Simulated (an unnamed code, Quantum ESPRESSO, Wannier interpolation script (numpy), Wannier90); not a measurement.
# CdAg: spin Hall conductivity from Wannier functions, part 2 of 2

Aim: the intrinsic spin Hall conductivity of CdAg and its change with filling.

Quantum ESPRESSO and Wannier90; PBE, plane waves, spinors with spin–orbit coupling; Wannier interpolation.

So far. Step 2 (Self-consistent run): The run, held to time reversal, converged; its Fermi energy lies at 16.48 eV on this program's zero.

### 7. Check of the interpolation

Level of this step: PBE plane-wave DFT on spinors with spin-orbit coupling, PseudoDojo norm-conserving fully relativistic potentials; Wannier interpolation (Wannier90).

Before any sum the model is held against the path.

Input file w.win:

```
(the same file with)
geninterp = true
```

Command:

```
OMP_NUM_THREADS=1 postw90.x w > geninterp.out
```

The program printed:

```text
[excerpt: banners, tables of k-points and intermediate centres left out]
                                    SYSTEM
                                    ------
                              Lattice Vectors (Ang)
                    a_1     1.510705   0.872206   4.783389
                    a_2    -1.510705   0.872206   4.783389
                    a_3     0.000000  -1.744412   4.783389
                   Unit Cell Volume:      37.81686  (Ang^3)
                        Reciprocal-Space Vectors (Ang^-1)
                    b_1     2.079554   1.200631   0.437848
                    b_2    -2.079554   1.200631   0.437848
                    b_3    -0.000000  -2.401263   0.437848
 *----------------------------------------------------------------------------*
 |   Site       Fractional Coordinate          Cartesian Coordinate (Ang)     |
 +----------------------------------------------------------------------------+
 | cd   1   0.50000   0.50000   0.50000   |    0.00000   0.00000   7.17508    |
 | ag   1   0.00000   0.00000   0.00000   |    0.00000   0.00000   0.00000    |
 *----------------------------------------------------------------------------*
 *-------------------------------- POSTW90 -----------------------------------*
 |  Number of Wannier Functions               :                36             |
 |  Number of electrons per state             :                 1             |
 |  Scissor shift applied to conduction bands :             0.000             |
 |  Number of valence bands                   :       not defined             |
 |  Fermi energy (eV)                         :             0.000             |
 |  Output verbosity (1=low, 5=high)          :                 1             |
 |  Timing Level (1=low, 5=high)              :                 1             |
[... cut ...]
 *----------------------------------------------------------------------------*
 *----------------------------------------------------------------------------*
 *------------------------Generic Band Interpolation--------------------------*
 |  Compute Properties at given k-points      :                 T             |
 |  Calculate band gradients                  :                 F             |
 |  Write data into a single file             :                 T             |
 *----------------------------------------------------------------------------*
 *---------------------------------- K-MESH ----------------------------------*
 +----------------------------------------------------------------------------+
 |                    Distance to Nearest-Neighbour Shells                    |
 |                    ------------------------------------                    |
 |          Shell             Distance (Ang^-1)          Multiplicity         |
 |          -----             -----------------          ------------         |
 +----------------------------------------------------------------------------+
 | The b-vectors are chosen automatically                                     |
 | The following shells are used:                       1,  2                 |
 +----------------------------------------------------------------------------+
 |                        Shell   # Nearest-Neighbours                        |
 |                        -----   --------------------                        |
 |                          1               2                                 |
 |                          2               6                                 |
 +----------------------------------------------------------------------------+
 | Completeness relation is fully satisfied [Eq. (B1), PRB 56, 12847 (1997)]  |
 +----------------------------------------------------------------------------+
 |                  b_k Vectors (Ang^-1) and Weights (Ang^2)                  |
 |                  ----------------------------------------                  |
 |            No.         b_k(x)      b_k(y)      b_k(z)        w_b           |
 |            ---        --------------------------------     --------        |
 +----------------------------------------------------------------------------+
 |                           b_k Directions (Ang^-1)                          |
 |                           -----------------------                          |
 |            No.           x           y           z                         |
 |            ---        --------------------------------                     |
 +----------------------------------------------------------------------------+
 Reading restart information from file w.chk :
 written on   at 02:45:48 ... done
 *---------------------------------------------------------------------------*
 |                      Generic Band Interpolation routines                  |
 *---------------------------------------------------------------------------*
 |                                All done.                                  |
 *---------------------------------------------------------------------------*
 *===========================================================================*
 *===========================================================================*
 All done: postw90 exiting
```

Hardware: 1 MPI rank of Arm Neoverse V1, shared host.

Wannier model against the run's bands. Electronic bands along the path, in eV, zero at the Fermi level; # counts the bands kept:

| point | #11 | #12 | #13 | #14 | #15 | #16 | #17 | #18 |
| --- | --- | --- | --- | --- | --- | --- | --- | --- |
| Γ | -3.87 | -3.87 | -1.49 | -1.49 | 1.42 | 1.42 | 15.50 | 15.50 |
| T | -4.17 | -4.17 | -3.96 | -3.96 | 11.48 | 11.48 | 11.57 | 11.57 |
| H2 | 0.90 | 0.91 | 1.64 | 1.65 | 1.88 | 1.89 | 2.34 | 2.35 |
| H0 | 0.90 | 0.90 | 1.65 | 1.65 | 1.88 | 1.88 | 2.35 | 2.36 |
| L | -1.78 | -1.78 | -0.91 | -0.90 | 3.90 | 3.90 | 4.50 | 4.50 |
| Γ | -3.87 | -3.87 | -1.49 | -1.49 | 1.42 | 1.42 | 15.50 | 15.50 |

The same for DFT:

| point | #11 | #12 | #13 | #14 | #15 | #16 | #17 | #18 |
| --- | --- | --- | --- | --- | --- | --- | --- | --- |
| Γ | -3.87 | -3.87 | -1.49 | -1.49 | 1.42 | 1.42 | 13.44 | 13.44 |
| T | -4.17 | -4.17 | -3.96 | -3.96 | 8.99 | 8.99 | 9.36 | 9.36 |
| H2 | 0.80 | 0.80 | 1.43 | 1.43 | 1.56 | 1.56 | 2.34 | 2.34 |
| H0 | 0.80 | 0.80 | 1.43 | 1.43 | 1.56 | 1.56 | 2.34 | 2.34 |
| L | -1.60 | -1.60 | -0.71 | -0.71 | 3.69 | 3.69 | 4.20 | 4.20 |
| Γ | -3.87 | -3.87 | -1.49 | -1.49 | 1.42 | 1.42 | 13.44 | 13.44 |

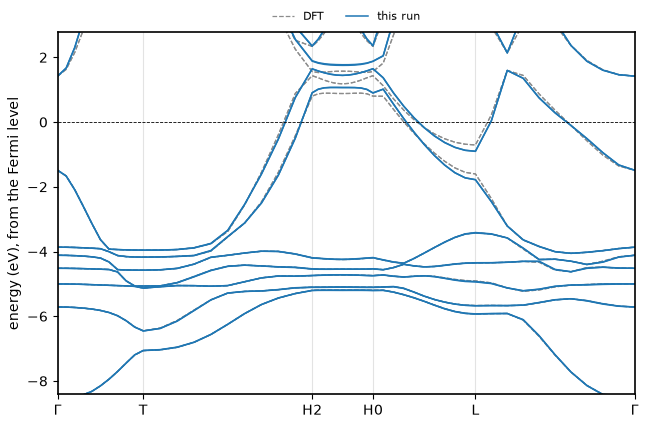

Electronic bands along the path; dashed: DFT.

This step gave:

```
miss along the path near the Fermi energy, r.m.s.  : 0.1282 eV
miss along the path near the Fermi energy, largest : 0.2494 eV
```

### 8. Interpolation on dense meshes

Now the model is summed over the zone. Several meshes show the convergence; the finer ones use the symmetry of the state to skip equivalent points.

A script takes Wannier90's subspace and gauge as they are, with no iterations of its own, and reads the exact spin matrices. Pairs of states closer than 0.02 eV are damped in the spin and orbital sums (the key broadening serves the optics alone). Meshes are rounded to multiples of the Wannier mesh, and the results are averaged over the point group, which imposes its zeros and equalities. The key l_leaves_out drops the listed p shells from the orbital operator. 

Input file berry.in:

```
seed = w
model = wannier90
reduce_mesh = true
fermi_energy = 16.47776
temperature = 300
threads = 4
electrons = 23
meshes = 20 20 20  45 45 45  70 70 70
outer_window = 6.37 52.47
frozen_window = 6.37 19.48
l_leaves_out = 2 5  # p shells of the metals
broadening = 0.1
```

Command:

```
python berry.py berry.in
```

The program printed:

```text
Wannier interpolation of Berry-phase quantities

 bands 74, functions 36, k-points 125 (5 5 5), neighbours 8
 states in the outer window: 66 to 72; frozen: 24 to 26
 subspace: Omega_I = 25.6563 A^2 [...]; least singular value of the projections 2.58e-01; [...]; share on the trial orbitals 0.9879
 total spread 33.4020 A^2
   n      centre (A)                     spread (A^2)
   1    0.6294   -0.2246    7.0541     1.0585
   2    0.6181   -0.2272    7.2349     1.0612
   3    0.0294   -0.0035    7.8306     1.1634
   4    0.0163   -0.0695    6.5495     1.1258
   5   -0.6575   -0.1780    7.0795     1.0587
   6   -0.6604   -0.1371    7.2165     1.0572
[...]
sums are averaged over 24 operations of the point group (12 with time reversal)
 Fermi level of the model for 23 electrons at 300 K: 16.4432 eV (-35 meV from the typed one)
 model ready after 20 s

 anomalous Hall conductivity at the Fermi level (S/cm)
   mesh            T = 0: yz          zx          xy    |  T: yz          zx          xy       seconds   points summed
   20   20   20          0.0         0.0         0.0  |         0.0         0.0         0.0      13.4      8000
   45   45   45          0.0         0.0         0.0  |         0.0         0.0         0.0      15.4     10625
   70   70   70          0.0         0.0         0.0  |         0.0         0.0         0.0      48.6     36000
 mesh 20 20 20: spin Hall z:xy x:yz y:zx      22.2      70.5      67.6; orbital      10.8     -60.1     225.1; Nernst   0.000   0.000   0.000
 mesh 45 45 45: spin Hall z:xy x:yz y:zx      31.4      81.5      79.7; orbital      11.9     -53.3     262.4; Nernst   0.000   0.000   0.000
 mesh 70 70 70: spin Hall z:xy x:yz y:zx      23.2      69.0      62.5; orbital      15.5     -52.4     223.8; Nernst   0.000   0.000   0.000
 largest part removed by the averaging on the shifted mesh 20 20 20 (noise of model and mesh): ahc 5, shc 38, ohc 10

 at the Fermi level, T = 300 K: states below 22.996, density of states 0.537 /eV a cell
[...]
plasma energies xx yy zz (eV):    9.093    9.093    8.850
[...]
spin Hall conductivity ((hbar/e) S/cm); rows current, columns field
   x         1.8        0.0        0.0
             0.0       -1.8       69.0
             0.0      -62.5        0.0
   y         0.0       -1.8      -69.0
            -1.8        0.0        0.0
            62.5        0.0        0.0
   z         0.0       23.2        0.0
           -23.2        0.0        0.0
             0.0        0.0        0.0
 orbital (atom-centred) Hall conductivity ((hbar/e) S/cm); rows current, columns field
   x        12.6        0.0        0.0
             0.0      -12.6      -52.4
             0.0     -223.8        0.0
   y         0.0      -12.6       52.4
           -12.6        0.0        0.0
           223.8        0.0        0.0
   z         0.0       15.5        0.0
           -15.5        0.0        0.0
             0.0        0.0        0.0
[...]
done after 97 s
```

Wall time 98 s (4 threads); peak memory 0.56 GiB.

The model misses the run's bands near the Fermi energy by more than 50 meV r.m.s. or 400 meV, so its sums are not taken as properties.

This step gave:

| Property | Result |
| --- | --- |
| least singular value of the projections | 0.2583 |
| miss along the path near the Fermi energy, r.m.s. | 0.1282 eV |
| miss along the path near the Fermi energy, largest | 0.2494 eV |

### 9. Spin Hall conductivity by postw90

postw90 gives one component by its own formula, as a check of size and sign.

Input file w.win:

```
(the same file with)
berry = true
berry_task = shc
shc_method = qiao
berry_kmesh = 20 20 20
shc_alpha = 1
shc_beta = 2
shc_gamma = 3
kubo_adpt_smr = false
kubo_smr_fixed_en_width = 0.1
fermi_energy_min = 15.4778
fermi_energy_max = 17.4778
fermi_energy_step = 0.1
```

Command:

```
OMP_NUM_THREADS=1 mpirun -n 4 postw90.x w > shc.out
```

The program printed:

```text
[excerpt: banners, tables of k-points and intermediate centres left out]
                                    SYSTEM
                                    ------
                              Lattice Vectors (Ang)
                    a_1     1.510705   0.872206   4.783389
                    a_2    -1.510705   0.872206   4.783389
                    a_3     0.000000  -1.744412   4.783389
                   Unit Cell Volume:      37.81686  (Ang^3)
                        Reciprocal-Space Vectors (Ang^-1)
                    b_1     2.079554   1.200631   0.437848
                    b_2    -2.079554   1.200631   0.437848
                    b_3    -0.000000  -2.401263   0.437848
 *----------------------------------------------------------------------------*
 |   Site       Fractional Coordinate          Cartesian Coordinate (Ang)     |
 +----------------------------------------------------------------------------+
 | cd   1   0.50000   0.50000   0.50000   |    0.00000   0.00000   7.17508    |
 | ag   1   0.00000   0.00000   0.00000   |    0.00000   0.00000   0.00000    |
 *----------------------------------------------------------------------------*
 *-------------------------------- POSTW90 -----------------------------------*
 |  Number of Wannier Functions               :                36             |
 |  Number of electrons per state             :                 1             |
 |  Scissor shift applied to conduction bands :             0.000             |
 |  Number of valence bands                   :       not defined             |
 |  Fermi energy     :      21 steps from   15.478 to   17.478 eV             |
 |  Output verbosity (1=low, 5=high)          :                 1             |
 |  Timing Level (1=low, 5=high)              :                 1             |
[... cut ...]
 +----------------------------------------------------------------------------+
 | Completeness relation is fully satisfied [Eq. (B1), PRB 56, 12847 (1997)]  |
 +----------------------------------------------------------------------------+
 |                  b_k Vectors (Ang^-1) and Weights (Ang^2)                  |
 |                  ----------------------------------------                  |
 |            No.         b_k(x)      b_k(y)      b_k(z)        w_b           |
 |            ---        --------------------------------     --------        |
 +----------------------------------------------------------------------------+
 |                           b_k Directions (Ang^-1)                          |
 |                           -----------------------                          |
 |            No.           x           y           z                         |
 |            ---        --------------------------------                     |
 +----------------------------------------------------------------------------+
 Reading restart information from file w.chk :
 written on   at 02:45:48 ... done
 Reading overlaps from w.mmn in get_AA_R
 Reading spin matrices from w.spn in get_SS_R : Created
 Reading spin matrices from w.spn in get_SHC_R : Created
 Reading overlaps from w.mmn in get_SHC_R
 Properties calculated in module  b e r r y
   * Spin Hall Conductivity
     Qiao's SHC (Phys.Rev.B 98.214402)
     Fermi energy scan
 Calculation started
   k-points       wall      diff
 Interpolation grid: 20 20 20
 Using fixed smearing
       fixed smearing width    0.100 eV
 Output data files related to Spin Hall conductivity:
   * w-shc-fermiscan.dat
 All done: postw90 exiting
```

T = 0 K, mesh [20, 20, 20]. Table of spin Hall conductivity, z:xy by shift of the Fermi energy, zero at the Fermi energy typed for the model:

| shift of the Fermi energy (eV) | spin Hall conductivity, z:xy ((hbar/e) S/cm) |
| --- | --- |
| -1.000 | 44.2 |
| -0.900 | 47.2 |
| -0.800 | 44 |
| -0.700 | 42.9 |
| -0.600 | 26.9 |
| -0.500 | 40.1 |
| -0.400 | 38.4 |
| -0.300 | 33.8 |
| -0.200 | 31.6 |
| -0.100 | 31 |
| 0.000 | 11.5 |
| 0.100 | 4.8 |
| 0.200 | -0.9 |
| 0.300 | -22.1 |
| 0.400 | -26.3 |
| 0.500 | -28.8 |
| 0.600 | -9.1 |
| 0.700 | -9.8 |
| 0.800 | -20.9 |
| 0.900 | -3.9 |
| 1.000 | -37.5 |

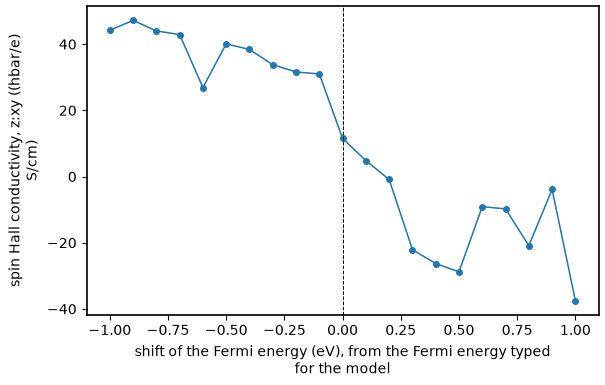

Spin Hall conductivity, z:xy, plotted against shift of the Fermi energy.

The scan is centred on the Fermi energy typed for the model. At zero temperature and on this coarse mesh it is a rough check.

### 10. Summary of results

| Item | Value |
| --- | --- |
| Hall conductivities | none obtained |

**Reading.** No Hall value is taken from this chain: the model missed its limits, as told above.

[Logs and program files are shortened in this print: banners, set-up blocks, solver, clock and traceback lines can be left out without a mark of their own.]

[Logs are printed without paths, hosts, clocks, repeated set-up lines and the standing remarks that a program may print on its own settings, such as how far it seeks lower states.]

[Hosts, paths, dates, database ids (printed as entryN), source tags and the programs' standing remarks are cut or masked in the printed files.]

[Where a cell is said to come from a database of computed structures, the database is the Materials Project.]

[Lattice constants of own cells that a recipe calls measured were typed without a cited source.]

[This study's Quantum ESPRESSO runs used version 7.5.]
